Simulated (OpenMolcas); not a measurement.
**Multiconfigurational calculation for Fe³⁺**

Fe³⁺, among 6 point charges of −1 e at 1.8 Å, octahedron (Oh), whose field is part of the energies. Computed at this level: state-averaged SS-CASPT2, IPEA shift 0.25, imaginary shift 0.1 hartree, closed shells 3s 3p correlated, active space 5 electrons in the shell 3d, basis ANO-RCC-VDZP, DKH2 scalar Hamiltonian, spin-orbit coupling by RASSI with atomic mean-field integrals (OpenMolcas).

**Summary**

```tsv
quantity	value
outcome	converged
energy of the lowest spin-free term	−1275.03511 hartree
energy of the lowest spin-orbit level	−1275.03526 hartree
CASPT2 correlation energy	−0.2635 hartree
largest spread among components of a term	153.4 cm⁻¹
lowest reference weight	0.950
hardware	1 CPU thread, shared host
wall time	6.7 s
```

**Notes**

The components of ²T2, which symmetry makes degenerate, are split by 153 cm⁻¹ in CASPT2, and those of 11 more by over 50 cm⁻¹. This is an artefact; the levels of such states rest on averages and are uncertain by about as much. Limits: point charges lack covalency, field too small at true ligand charges; small active space favours high spin, ground spin may be wrong.

**Input**
```
&GATEWAY
Coord
1

Fe 0.0 0.0 0.0
Basis=ANO-RCC-VDZP
Group=XYZ
NoMove
AngMom=0.0 0.0 0.0
AMFI
XField
3 Angstrom 0
1.800000 0.000000 0.000000 -1.000000
0.000000 1.800000 0.000000 -1.000000
0.000000 0.000000 1.800000 -1.000000
&SEWARD
&RASSCF
FileOrb=start.orb
Symmetry=1
Spin=6
nActEl=5 0 0
Inactive=3 6
Ras2=5 0
CIRoot=1 1 1
SDav=1
CIMx=300
Iter=120 100
PrWF=0.3
OrbListing=Nothing
MaxOrb=0
>>> COPY $Project.JobIph JOB001
&RASSCF
FileOrb=start.orb
Symmetry=1
Spin=4
nActEl=5 0 0
Inactive=3 6
Ras2=5 0
CIRoot=24 24 1
SDav=24
CIMx=300
Iter=120 100
PrWF=0.3
OrbListing=Nothing
MaxOrb=0
>>> COPY $Project.JobIph JOB002
&RASSCF
FileOrb=start.orb
Symmetry=1
Spin=2
nActEl=5 0 0
Inactive=3 6
Ras2=5 0
CIRoot=75 75 1
SDav=75
CIMx=300
Iter=120 100
PrWF=0.3
OrbListing=Nothing
MaxOrb=0
>>> COPY $Project.JobIph JOB003
&RASSI
NrOfJobIphs=3 1 24 75
1
1 2 3 4 5 6 7 8 9 10 11 12 13 14 15 16 17 18 19 20 21 22 23 24
1 2 3 4 5 6 7 8 9 10 11 12 13 14 15 16 17 18 19 20 21 22 23 24 25 26 27
28 29 30 31 32 33 34 35 36 37 38 39 40 41 42 43 44 45 46 47 48 49 50 51
52 53 54 55 56 57 58 59 60 61 62 63 64 65 66 67 68 69 70 71 72 73 74 75
IphNames
JOB001
JOB002
JOB003
EJob
SpinOrbit
DIPRint=1.0
SOCoupling=1000.0
Subsets=2
Property=9
'ANGMOM' 1 'ANGMOM' 2 'ANGMOM' 3 'MLTPL  1' 1 'MLTPL  1' 2 'MLTPL  1' 3
'AMFI' 1 'AMFI' 2 'AMFI' 3
SOProperty=3
'ANGMOM' 1 'ANGMOM' 2 'ANGMOM' 3
>>> COPY JOB001 $Project.JobIph
&CASPT2
Multistate=1 1
Frozen=2 3
IPEA=0.25
Imaginary=0.1
MaxIter=60
WThr=0.0 0.3 0.05
PrWF=0.5
NoMix
>>> COPY JOB002 $Project.JobIph
&CASPT2
Multistate=24 1 2 3 4 5 6 7 8 9 10 11 12 13 14 15 16 17 18 19 20 21 22
23 24
NoMult
Frozen=2 3
IPEA=0.25
Imaginary=0.1
MaxIter=60
WThr=0.0 0.3 0.05
PrWF=0.5
NoMix
>>> COPY JOB003 $Project.JobIph
&CASPT2
Multistate=75 1 2 3 4 5 6 7 8 9 10 11 12 13 14 15 16 17 18 19 20 21 22
23 24 25 26 27 28 29 30 31 32 33 34 35 36 37 38 39 40 41 42 43 44 45 46
47 48 49 50 51 52 53 54 55 56 57 58 59 60 61 62 63 64 65 66 67 68 69 70
71 72 73 74 75
NoMult
Frozen=2 3
IPEA=0.25
Imaginary=0.1
MaxIter=60
WThr=0.0 0.3 0.05
PrWF=0.5
NoMix
```

The file start.orb holds starting orbitals from an earlier step. A driver script formed the levels outside the program, from RASSI's spin-orbit matrix and the CASPT2 energies (for multi-state variants, the effective Hamiltonian), averaged over the components of each term or state. The log and the time are those of the CASPT2 step.

**Log (extracts)**
```
--- CASPT2 ---
Orbital specifications:
      -----------------------

      Symmetry species                           1   2
                                                ag  au
      Frozen orbitals                            2   3
      Inactive orbitals                          1   3
      Active orbitals                            5   0
      Secondary orbitals                         7  13
      Deleted orbitals                           0   0
      Number of basis functions                 15  19
Type of calculation                        SS-CASPT2
      Fock operator                              state-specific
      IPEA shift                                 0.25
      Real shift                                 0.00
      Imaginary shift                            0.10
      The input orbitals will be transformed to quasi-canonical
Reference energy:       -1274.7716270047
      E2 (Non-variational):      -0.2634126561
      Shift correction:          -0.0000737518
      E2 (Variational):          -0.2634864078
      Total energy:           -1275.0351134126
      Residual norm:              0.0000000532
      Reference weight:           0.96130
      Contributions to the CASPT2 correlation energy
      Active & Virtual Only:         -0.0518665402
      One Inactive Excited:          -0.1357725180
      Two Inactive Excited:          -0.0757735979
::    CASPT2 Root  1     Total energy:  -1275.03511341
--- CASPT2 ---
Orbital specifications:
      -----------------------

      Symmetry species                           1   2
                                                ag  au
      Frozen orbitals                            2   3
      Inactive orbitals                          1   3
      Active orbitals                            5   0
      Secondary orbitals                         7  13
      Deleted orbitals                           0   0
      Number of basis functions                 15  19
Type of calculation                        SS-CASPT2
      Fock operator                              state-specific
      IPEA shift                                 0.25
      Real shift                                 0.00
      Imaginary shift                            0.10
      The input orbitals will be transformed to quasi-canonical
Reference energy:       -1274.6062217174
      E2 (Non-variational):      -0.2756728797
      Shift correction:          -0.0000864696
      E2 (Variational):          -0.2757593493
      Total energy:           -1274.8819810668
      Residual norm:              0.0000005765
      Reference weight:           0.95840
      Contributions to the CASPT2 correlation energy
      Active & Virtual Only:         -0.0566125196
      One Inactive Excited:          -0.1420546264
      Two Inactive Excited:          -0.0770057337
Reference energy:       -1274.6062217174
      E2 (Non-variational):      -0.2754646908
      Shift correction:          -0.0000863960
      E2 (Variational):          -0.2755510868
      Total energy:           -1274.8817728042
      Residual norm:              0.0000005793
      Reference weight:           0.95846
      Contributions to the CASPT2 correlation energy
      Active & Virtual Only:         -0.0565495534
      One Inactive Excited:          -0.1419426114
      Two Inactive Excited:          -0.0769725260
::    CASPT2 Root  1     Total energy:  -1274.88198107
::    CASPT2 Root  2     Total energy:  -1274.88177280
::    CASPT2 Root  3     Total energy:  -1274.88230808
::    CASPT2 Root  4     Total energy:  -1274.87837263
::    CASPT2 Root  5     Total energy:  -1274.87837391
::    CASPT2 Root  6     Total energy:  -1274.87828267
::    CASPT2 Root  7     Total energy:  -1274.87698799
::    CASPT2 Root  8     Total energy:  -1274.87697188
::    CASPT2 Root  9     Total energy:  -1274.87590981
::    CASPT2 Root 10     Total energy:  -1274.85367542
::    CASPT2 Root 11     Total energy:  -1274.85308369
::    CASPT2 Root 12     Total energy:  -1274.85342887
::    CASPT2 Root 13     Total energy:  -1274.84762835
::    CASPT2 Root 14     Total energy:  -1274.84758779
::    CASPT2 Root 15     Total energy:  -1274.84755150
::    CASPT2 Root 16     Total energy:  -1274.84506811
::    CASPT2 Root 17     Total energy:  -1274.84515716
::    CASPT2 Root 18     Total energy:  -1274.77881325
::    CASPT2 Root 19     Total energy:  -1274.77876067
::    CASPT2 Root 20     Total energy:  -1274.77901945
::    CASPT2 Root 21     Total energy:  -1274.77340501
::    CASPT2 Root 22     Total energy:  -1274.77332382
::    CASPT2 Root 23     Total energy:  -1274.77324602
::    CASPT2 Root 24     Total energy:  -1274.77411449
--- CASPT2 ---
Orbital specifications:
      -----------------------

      Symmetry species                           1   2
                                                ag  au
      Frozen orbitals                            2   3
      Inactive orbitals                          1   3
      Active orbitals                            5   0
      Secondary orbitals                         7  13
      Deleted orbitals                           0   0
      Number of basis functions                 15  19
Type of calculation                        SS-CASPT2
      Fock operator                              state-specific
      IPEA shift                                 0.25
      Real shift                                 0.00
      Imaginary shift                            0.10
      The input orbitals will be transformed to quasi-canonical
Reference energy:       -1274.5351665860
      E2 (Non-variational):      -0.2751328443
      Shift correction:          -0.0000903434
      E2 (Variational):          -0.2752231876
      Total energy:           -1274.8103897737
      Residual norm:              0.0000003040
      Reference weight:           0.95825
      Contributions to the CASPT2 correlation energy
      Active & Virtual Only:         -0.0544477519
      One Inactive Excited:          -0.1505963419
      Two Inactive Excited:          -0.0700887505
Reference energy:       -1274.5351665860
      E2 (Non-variational):      -0.2749242737
      Shift correction:          -0.0000901665
      E2 (Variational):          -0.2750144403
      Total energy:           -1274.8101810263
      Residual norm:              0.0000003038
      Reference weight:           0.95832
      Contributions to the CASPT2 correlation energy
      Active & Virtual Only:         -0.0543764058
      One Inactive Excited:          -0.1505114643
      Two Inactive Excited:          -0.0700364035
::    CASPT2 Root  1     Total energy:  -1274.81038977
::    CASPT2 Root  2     Total energy:  -1274.81018103
::    CASPT2 Root  3     Total energy:  -1274.81025594
::    CASPT2 Root  4     Total energy:  -1274.80902541
::    CASPT2 Root  5     Total energy:  -1274.80725398
::    CASPT2 Root  6     Total energy:  -1274.80758852
::    CASPT2 Root  7     Total energy:  -1274.80751339
::    CASPT2 Root  8     Total energy:  -1274.80778556
::    CASPT2 Root  9     Total energy:  -1274.80735026
::    CASPT2 Root 10     Total energy:  -1274.80722359
::    CASPT2 Root 11     Total energy:  -1274.80557024
::    CASPT2 Root 12     Total energy:  -1274.80553007
::    CASPT2 Root 13     Total energy:  -1274.80346761
::    CASPT2 Root 14     Total energy:  -1274.79776892
::    CASPT2 Root 15     Total energy:  -1274.79754180
::    CASPT2 Root 16     Total energy:  -1274.79748317
::    CASPT2 Root 17     Total energy:  -1274.79288681
::    CASPT2 Root 18     Total energy:  -1274.79279881
::    CASPT2 Root 19     Total energy:  -1274.78510477
::    CASPT2 Root 20     Total energy:  -1274.78517339
::    CASPT2 Root 21     Total energy:  -1274.78514769
::    CASPT2 Root 22     Total energy:  -1274.77866023
::    CASPT2 Root 23     Total energy:  -1274.77759228
::    CASPT2 Root 24     Total energy:  -1274.77749372
::    CASPT2 Root 25     Total energy:  -1274.77689332
::    CASPT2 Root 26     Total energy:  -1274.76163176
::    CASPT2 Root 27     Total energy:  -1274.76169567
::    CASPT2 Root 28     Total energy:  -1274.76159125
::    CASPT2 Root 29     Total energy:  -1274.75929582
::    CASPT2 Root 30     Total energy:  -1274.75933566
```

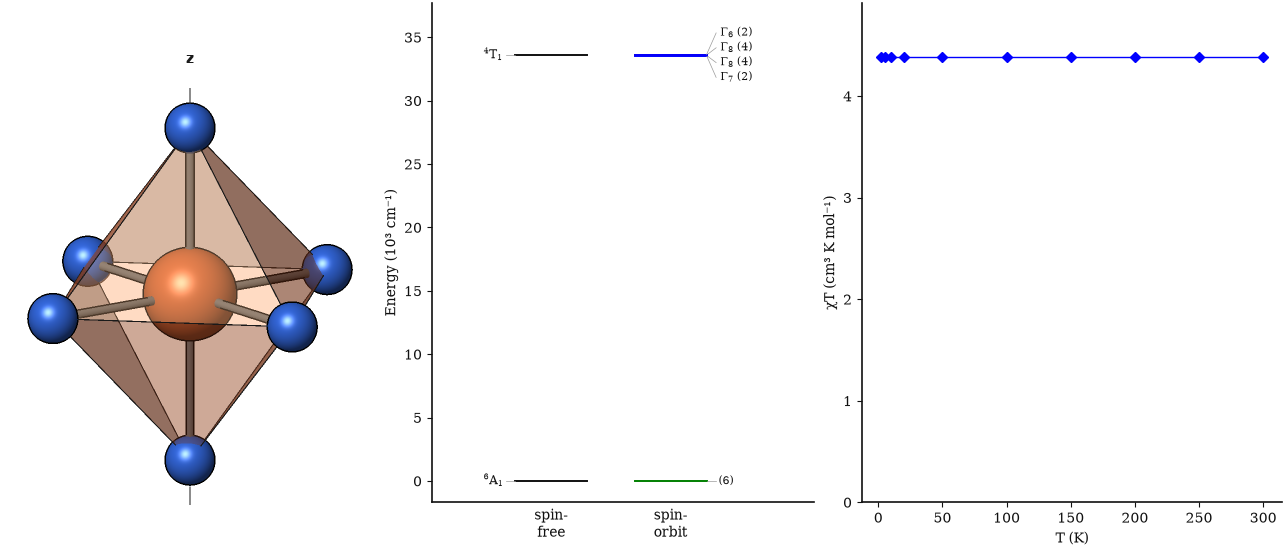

Fe³⁺ (3d⁵) among 6 point charges of −1 e at 1.8 Å, arranged as: octahedron (Oh), with its levels and susceptibility. Labels give the representation in O, Td, D4 or D3 as the site allows (double group for half-integer spin) where it could be assigned and, in brackets, the degeneracy; spin-free states, where drawn, share the zero of the spin-orbit levels. Powder susceptibility by Van Vleck's formula. The ground level is 6-fold degenerate, 100 % from states of spin multiplicity 6. The next level lies at 33,600 cm⁻¹ (Γ₇). The lowest spin-free state is ⁶A₁, from the free-ion S term. χT is 4.39 cm³ K mol⁻¹ at 2 K and 4.39 at 300 K, an effective moment of 5.92 μB.
